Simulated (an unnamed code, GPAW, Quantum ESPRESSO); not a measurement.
# Bands by layer and vacuum level of monolayer T-MnBr2, part 4 of 7

Wanted: the bands by layer, the work function or ionisation potential, and valence spectra of monolayer T-MnBr2.

unnamed code, Quantum ESPRESSO 7.5 and GPAW 26.7.0; DFT, LDA, plane-wave PAW, default files, scalar-relativistic (the session's first sound run).

So far, gap on the k-mesh (eV): step 2 (the crystal that the slab is cut from) 1.17. Also work function, upper face (eV): step 4 (bands by layer) 5.27.

## 5. Quantum ESPRESSO: self-consistent run

This step: DFT, LDA, plane waves, ultrasoft GBRV pseudopotentials, scalar-relativistic (Quantum ESPRESSO 7.5).

The main run's cell is run in Quantum ESPRESSO, with other potentials, to see which digits hang on the program.

The input, scf.in:

```
&control
  calculation = 'scf'
  prefix = 'pes'
  outdir = './tmp'
  pseudo_dir = './pp'
  tprnfor = .true.
/
&system
  ibrav = 0
  nat = 3
  ntyp = 2
  ecutwfc = 40.0
  ecutrho = 200.0
  occupations = 'smearing'
  nbnd = 24
  smearing = 'fd'
  degauss = 0.00147
  nspin = 2
  starting_magnetization(2) = 0.267
/
&electrons
  conv_thr = 3e-09
  mixing_beta = 0.3
  electron_maxstep = 120
  mixing_mode = 'local-TF'
/
ATOMIC_SPECIES
Br 79.9040 br_lda_v1.4.uspp.F.UPF
Mn 54.9380 mn_lda_v1.5.uspp.F.UPF
CELL_PARAMETERS angstrom
 3.670790680 0.000000000 -0.000000000
 -1.835395340 3.178997981 0.000000000
 -0.000000000 -0.000000000 18.008777509
ATOMIC_POSITIONS crystal
Br 0.333333333 0.666666667 0.583718582
Mn 0.666666667 0.333333333 0.500000000
Br -0.000000000 0.000000000 0.416281418
K_POINTS automatic
12 12 1 0 0 0
```

Started as:

```sh
OMP_NUM_THREADS=1 mpirun -n 8 pw.x -nk 8 -in scf.in > scf.out
```

What it wrote:

```text
Program PWSCF v.7.5 starts

     This program is part of the open-source Quantum ESPRESSO suite
     for quantum simulation of materials; please cite
         "P. Giannozzi et al., J. Phys.:Condens. Matter 21 395502 (2009);
         "P. Giannozzi et al., J. Phys.:Condens. Matter 29 465901 (2017);
         "P. Giannozzi et al., J. Chem. Phys. 152 154105 (2020);
          URL
     in publications or presentations arising from this work. More details at

     Parallel version (MPI & OpenMP), running on       8 processor cores
     Number of MPI processes:                 8
     Threads/MPI process:                     1

     MPI processes distributed on     1 nodes
     11666 MiB available memory on the printing compute node when the environment starts

     Current dimensions of program PWSCF are:
     Max number of different atomic species (ntypx) = 10
     Max number of k-points (npk) =  40000
     Max angular momentum in pseudopotentials (lmaxx) =  4
     Message from routine setup:
     using ibrav=0 with symmetry is DISCOURAGED, use correct ibrav instead

     K-points division:     npool     =       8
     Subspace diagonalization in iterative solution of the eigenvalue problem:
     a serial algorithm will be used

     G-vector sticks info
     --------------------
     sticks:   dense  smooth     PW     G-vecs:    dense   smooth      PW
     Sum         661     517    163                67689    48245    8025

     Using Slab Decomposition

     bravais-lattice index     =            0
     lattice parameter (alat)  =       6.9368  a.u.
     unit-cell volume          =    1418.1779 (a.u.)^3
     number of atoms/cell      =            3
     number of atomic types    =            2
     number of electrons       =        29.00
     number of Kohn-Sham states=           24
     kinetic-energy cutoff     =      40.0000  Ry
     charge density cutoff     =     200.0000  Ry
     scf convergence threshold =      3.0E-09
     mixing beta               =       0.3000
     number of iterations used =            8  local-TF  mixing
     Exchange-correlation=  SLA  PZ   NOGX NOGC
                           (   1   1   0   0   0   0   0)

     celldm(1)=   6.936789  celldm(2)=   0.000000  celldm(3)=   0.000000
     celldm(4)=   0.000000  celldm(5)=   0.000000  celldm(6)=   0.000000

     crystal axes: (cart. coord. in units of alat)
               a(1) = (   1.000000   0.000000  -0.000000 )
               a(2) = (  -0.500000   0.866025   0.000000 )
               a(3) = (  -0.000000  -0.000000   4.905967 )

     reciprocal axes: (cart. coord. in units 2 pi/alat)
               b(1) = (  1.000000  0.577350  0.000000 )
               b(2) = (  0.000000  1.154701  0.000000 )
               b(3) = (  0.000000  0.000000  0.203833 )

     PseudoPot. # 1 for Br read from file:
     ./pp/br_lda_v1.4.uspp.F.UPF
     Pseudo is Ultrasoft + core correction, Zval =  7.0
     Generated by new atomic code, or converted to UPF format
     Using radial grid of  879 points,  6 beta functions with:
                l(1) =   0
                l(2) =   0
                l(3) =   1
                l(4) =   1
                l(5) =   2
                l(6) =   2
     Q(r) pseudized with  8 coefficients,  rinner =    1.100   1.100   1.100
                                                       1.100   1.100

     PseudoPot. # 2 for Mn read from file:
     ./pp/mn_lda_v1.5.uspp.F.UPF
     Pseudo is Ultrasoft + core correction, Zval = 15.0
     Generated by new atomic code, or converted to UPF format
     Using radial grid of  859 points,  6 beta functions with:
                l(1) =   0
                l(2) =   0
                l(3) =   1
                l(4) =   1
                l(5) =   2
                l(6) =   2
     Q(r) pseudized with  8 coefficients,  rinner =    0.950   0.950   0.950
                                                       0.950   0.950

     atomic species   valence    mass     pseudopotential
     Br                7.00    79.90400     Br( 1.00)
     Mn               15.00    54.93800     Mn( 1.00)

     Starting magnetic structure
     atomic species   magnetization
     Br              0.000
     Mn              0.267

     12 Sym. Ops., with inversion, found ( 6 have fractional translation)

   Cartesian axes

     site n.     atom                  positions (alat units)
         1        Br     tau(   1) = (  -0.0000000   0.5773503   2.8637040  )
         2        Mn     tau(   2) = (   0.5000000   0.2886751   2.4529834  )
         3        Br     tau(   3) = (  -0.0000000   0.0000000   2.0422629  )

     number of k points=    19  Fermi-Dirac smearing, width (Ry)=  0.0015
                       cart. coord. in units 2pi/alat
        k(    1) = (   0.0000000   0.0000000   0.0000000), wk =   0.0069444
        k(    2) = (   0.0000000   0.0962250   0.0000000), wk =   0.0416667
        k(    3) = (   0.0000000   0.1924501   0.0000000), wk =   0.0416667
        k(    4) = (   0.0000000   0.2886751   0.0000000), wk =   0.0416667
        k(    5) = (   0.0000000   0.3849002   0.0000000), wk =   0.0416667
        k(    6) = (   0.0000000   0.4811252   0.0000000), wk =   0.0416667
        k(    7) = (   0.0000000  -0.5773503   0.0000000), wk =   0.0208333
        k(    8) = (   0.0833333   0.1443376   0.0000000), wk =   0.0416667
        k(    9) = (   0.0833333   0.2405626   0.0000000), wk =   0.0833333
        k(   10) = (   0.0833333   0.3367877   0.0000000), wk =   0.0833333
        k(   11) = (   0.0833333   0.4330127   0.0000000), wk =   0.0833333
        k(   12) = (   0.0833333   0.5292377   0.0000000), wk =   0.0833333
        k(   13) = (   0.1666667   0.2886751   0.0000000), wk =   0.0416667
        k(   14) = (   0.1666667   0.3849002   0.0000000), wk =   0.0833333
        k(   15) = (   0.1666667   0.4811252   0.0000000), wk =   0.0833333
        k(   16) = (   0.1666667   0.5773503   0.0000000), wk =   0.0416667
        k(   17) = (   0.2500000   0.4330127   0.0000000), wk =   0.0416667
        k(   18) = (   0.2500000   0.5292377   0.0000000), wk =   0.0833333
        k(   19) = (   0.3333333   0.5773503   0.0000000), wk =   0.0138889

     Dense  grid:    67689 G-vectors     FFT dimensions: (  36,  36, 160)

     Smooth grid:    48245 G-vectors     FFT dimensions: (  27,  27, 144)

     Check: negative core charge=   -0.000011
     Generating pointlists ...
     new r_m :   0.2923 (alat units)  2.0274 (a.u.) for type    1
[...]
ethr =  1.87E-08,  avg # of iterations =  1.4

     negative rho (up, down):  1.962E-04 7.880E-04

     total energy              =    -304.42224977 Ry
     estimated scf accuracy    <       0.00000070 Ry

     total magnetization       =     5.00 Bohr mag/cell
     absolute magnetization    =     5.00 Bohr mag/cell

     iteration # 11     ecut=    40.00 Ry     beta= 0.30
     Davidson diagonalization with overlap
     ethr =  2.43E-09,  avg # of iterations =  1.9

     negative rho (up, down):  2.165E-04 8.118E-04

     total energy              =    -304.42224986 Ry
     estimated scf accuracy    <       0.00000018 Ry

     total magnetization       =     5.00 Bohr mag/cell
     absolute magnetization    =     5.00 Bohr mag/cell

     iteration # 12     ecut=    40.00 Ry     beta= 0.30
     Davidson diagonalization with overlap
     ethr =  6.16E-10,  avg # of iterations =  2.4

     negative rho (up, down):  2.188E-04 8.166E-04

     total energy              =    -304.42224990 Ry
     estimated scf accuracy    <       0.00000011 Ry

     total magnetization       =     5.00 Bohr mag/cell
     absolute magnetization    =     5.00 Bohr mag/cell

     iteration # 13     ecut=    40.00 Ry     beta= 0.30
     Davidson diagonalization with overlap
     ethr =  3.85E-10,  avg # of iterations =  1.6

     negative rho (up, down):  2.199E-04 8.191E-04

     total energy              =    -304.42224990 Ry
     estimated scf accuracy    <       0.00000001 Ry

     total magnetization       =     5.00 Bohr mag/cell
     absolute magnetization    =     5.00 Bohr mag/cell

     iteration # 14     ecut=    40.00 Ry     beta= 0.30
     Davidson diagonalization with overlap
     ethr =  4.27E-11,  avg # of iterations =  2.4

     negative rho (up, down):  2.215E-04 8.240E-04

     Magnetic moment per site  (integrated on atomic sphere of radius R)
     atom   1 (R=0.292)  charge=  5.0186  magn=  0.1382
     atom   2 (R=0.292)  charge= 13.2601  magn=  4.2866
     atom   3 (R=0.292)  charge=  5.0186  magn=  0.1382

     End of self-consistent calculation

 ------ SPIN UP ------------

          k = 0.0000 0.0000 0.0000 (  5967 PWs)   bands (ev):

   -82.0866 -51.1973 -51.1973 -51.1859 -17.5477 -16.9283  -7.1422  -5.6171
    -5.6171  -4.2550  -3.9953  -3.9953  -3.6362  -3.3612  -3.3612  -1.5374
    -1.5374   1.5878   2.7509   3.4559   3.5921   4.7042   5.5054   6.1519

          k = 0.0000 0.0962 0.0000 (  5978 PWs)   bands (ev):

   -82.0866 -51.1978 -51.1974 -51.1859 -17.5040 -16.9072  -7.0817  -5.7482
    -5.6027  -4.2391  -4.1522  -4.1163  -3.8147  -3.2954  -3.2669  -1.7798
    -1.5811   1.8902   3.1263   3.5634   3.6990   4.7593   5.5579   5.8638

          k = 0.0000 0.1925 0.0000 (  6004 PWs)   bands (ev):

   -82.0865 -51.1991 -51.1978 -51.1857 -17.3804 -16.8495  -6.9203  -6.0276
    -5.5684  -4.9635  -4.3420  -4.0353  -3.8923  -3.2343  -3.2244  -2.1835
    -1.6677   2.5573   3.6383   3.8643   4.1013   4.7978   5.5402   5.8796

          k = 0.0000 0.2887 0.0000 (  6050 PWs)   bands (ev):

   -82.0864 -51.2009 -51.1982 -51.1854 -17.1991 -16.7713  -6.7723  -6.3253
    -5.6576  -5.5400  -4.5282  -4.2060  -3.9480  -3.2924  -3.2560  -2.2658
    -1.7206   3.1190   3.4361   4.2683   4.4954   5.1944   5.7248   6.4706

          k = 0.0000 0.3849 0.0000 (  6052 PWs)   bands (ev):

   -82.0863 -51.2027 -51.1987 -51.1851 -16.9971 -16.6986  -7.0187  -6.5190
    -5.8347  -5.5458  -4.6096  -4.5896  -3.9938  -3.4467  -3.3279  -2.0655
    -1.7231   2.7354   3.4964   4.7487   4.8913   5.5798   6.0294   6.2264

          k = 0.0000 0.4811 0.0000 (  6062 PWs)   bands (ev):

   -82.0862 -51.2041 -51.1990 -51.1849 -16.8211 -16.6622  -7.4192  -6.6267
[...]
k = 0.0000-0.5774 0.0000 (  6046 PWs)   bands (ev):

[...]
k = 0.0833 0.1443 0.0000 (  6043 PWs)   bands (ev):

[...]
k = 0.0833 0.2406 0.0000 (  6031 PWs)   bands (ev):

[...]
k = 0.0833 0.3368 0.0000 (  6069 PWs)   bands (ev):

[...]
k = 0.0833 0.4330 0.0000 (  6067 PWs)   bands (ev):

[...]
k = 0.0833 0.5292 0.0000 (  6071 PWs)   bands (ev):

[...]
k = 0.1667 0.2887 0.0000 (  6053 PWs)   bands (ev):

[...]
k = 0.1667 0.3849 0.0000 (  6076 PWs)   bands (ev):

[...]
k = 0.1667 0.4811 0.0000 (  6086 PWs)   bands (ev):

[...]
k = 0.1667 0.5774 0.0000 (  6091 PWs)   bands (ev):

[...]
k = 0.2500 0.4330 0.0000 (  6107 PWs)   bands (ev):

[...]
------ SPIN DOWN ----------

[...]
k = 0.0000-0.5774 0.0000 (  6046 PWs)   bands (ev):

[...]
k = 0.0833 0.5292 0.0000 (  6071 PWs)   bands (ev):

[...]
k = 0.1667 0.2887 0.0000 (  6053 PWs)   bands (ev):

[...]
k = 0.1667 0.3849 0.0000 (  6076 PWs)   bands (ev):

[...]
k = 0.1667 0.4811 0.0000 (  6086 PWs)   bands (ev):

[...]
k = 0.1667 0.5774 0.0000 (  6091 PWs)   bands (ev):

[...]
k = 0.2500 0.4330 0.0000 (  6107 PWs)   bands (ev):

[...]
-5.4253  -4.8400  -4.8388  -4.3283  -0.1643  -0.0211   0.2659   0.7890
     1.1942   4.1750   4.8536   5.3367   6.0735   6.7529   6.8520   6.9321

          k = 0.2500 0.5292 0.0000 (  6085 PWs)   bands (ev):

   -77.3747 -46.6454 -46.6424 -46.6183 -16.5007 -16.4399  -6.5987  -6.1219
    -5.6861  -5.0827  -4.6790  -4.4820  -0.1610   0.1145   0.2214   0.8680
     1.1445   4.0560   5.0923   5.4846   6.6868   6.9686   7.1253   7.2854

          k = 0.3333 0.5774 0.0000 (  6081 PWs)   bands (ev):

   -77.3746 -46.6441 -46.6441 -46.6182 -16.4505 -16.4505  -6.3915  -6.0496
    -6.0496  -5.2605  -4.5720  -4.5720  -0.0429   0.1429   0.1429   0.9860
     0.9860   4.1492   5.3788   5.3788   6.8747   7.1927   7.3831   7.3831

     the Fermi energy is    -1.1905 ev

!    total energy              =    -304.42224990 Ry
     estimated scf accuracy    <          6.9E-10 Ry
     smearing contrib. (-TS)   =      -0.00000000 Ry
     internal energy E=F+TS    =    -304.42224990 Ry

     The total energy is F=E-TS. E is the sum of the following terms:
     one-electron contribution =   -1013.76675555 Ry
     hartree contribution      =     508.26513642 Ry
     xc contribution           =     -78.13019432 Ry
     ewald contribution        =     279.20956355 Ry

     total magnetization       =     5.00 Bohr mag/cell
     absolute magnetization    =     5.00 Bohr mag/cell

     convergence has been achieved in  14 iterations

     negative rho (up, down):  2.215E-04 8.240E-04

     Forces acting on atoms (cartesian axes, Ry/au):

     atom    1 type  1   force =    -0.00000000   -0.00000000    0.00319777
     atom    2 type  2   force =     0.00000000    0.00000000    0.00000000
     atom    3 type  1   force =    -0.00000000    0.00000000   -0.00319777

     Total force =     0.004522     Total SCF correction =     0.000009

     XML data file, charge density, pseudopotentials, collected wavefunctions

     Called by init_run:

     Called by electrons:

     Called by c_bands:

     Called by *egterg:

     Called by h_psi:

     General routines

     Parallel routines

=------------------------------------------------------------------------------=
   JOB DONE.
=------------------------------------------------------------------------------=
```

Numbers from this step:

```
free energy            : -4141.8757 eV
Fermi energy           : -1.191 eV
absolute magnetization : 5 μB
magnetization          : 5 μB
site moments           : 0.1382, 4.287, 0.1382 μB
gap on the k-mesh      : 0.7032 eV
```

The cell carries a net spin moment of 5.00 μB and an absolute one of 5.00 μB.

## 6. Quantum ESPRESSO: planar potential

pp.x writes the bare plus Hartree potential and average.x takes its planar mean, whose flat part in the vacuum is the vacuum level.

The input, pp.in:

```
&inputpp
  prefix = 'pes'
  outdir = './tmp'
  filplot = 'v.dat'
  plot_num = 11
/
```

The input, average.in:

```
1
v.dat
1.0
400
3
3.779
```

Started as:

```sh
OMP_NUM_THREADS=1 pp.x -in pp.in > pp.out
OMP_NUM_THREADS=1 average.x < average.in > average.out
```

What it wrote:

```text
[banner, memory and clock lines left out]
Program POST-PROC v.7.5 starts

          URL

     ./tmp/pes.save/

     IMPORTANT: XC functional enforced from input :
     Exchange-correlation= PZ
                           (   1   1   0   0   0   0   0)
     Any further DFT definition will be discarded
     Please, verify this is what you really want

     G-vector sticks info

     Check: negative core charge=   -0.000011

     negative rho (up, down):  2.215E-04 8.240E-04

     Calling punch_plot, plot_num =  11
     Writing data to file  v.dat
     Message from routine chdens:
     namelist plot not found or invalid, exiting
```

Numbers from this step:

```yaml
ionisation_potential_upper_face: 5.608 eV
upper_vacuum_level_less_the_lowest_empty_level_kohn_sham_affinity: 4.905 eV
ionisation_potential_lower_face: 5.608 eV
```

From the valence-band maximum. The planar mean, electrostatic potential by z:

```tsv
z (Å)	planar mean, electrostatic potential (eV)
0	5.61
1	5.61
2	5.61
3	5.61
4	5.61
5	5.59
6	5.20
7	-0.424
8	-2.83
9	-13.1
10	-2.96
11	-0.348
12	5.19
13	5.59
14	5.61
15	5.61
16	5.61
17	5.61
```

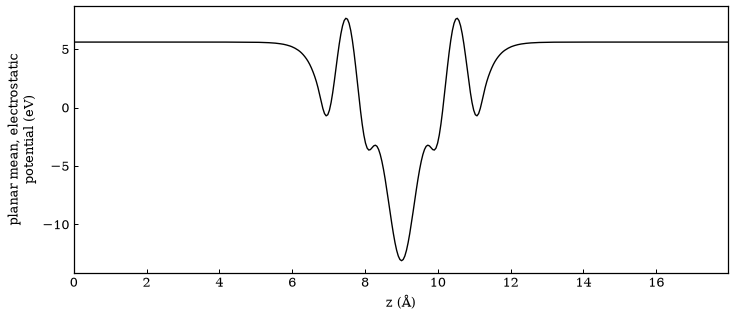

Planar mean, electrostatic potential, plotted against z.

[end of part 4 of 7]

[Logs are printed without paths, hosts, clocks, repeated set-up lines and the standing remarks that a program may print on its own settings, such as how far it seeks lower states.]

[Hosts, paths, dates, database ids (printed as entryN), source tags and the programs' standing remarks are cut or masked in the printed files.]

[Maps of the electrostatic potential energy from the unnamed code leave out the sawtooth potential of an applied field or a dipole correction, so their vacuum need not be flat; work functions include it.]
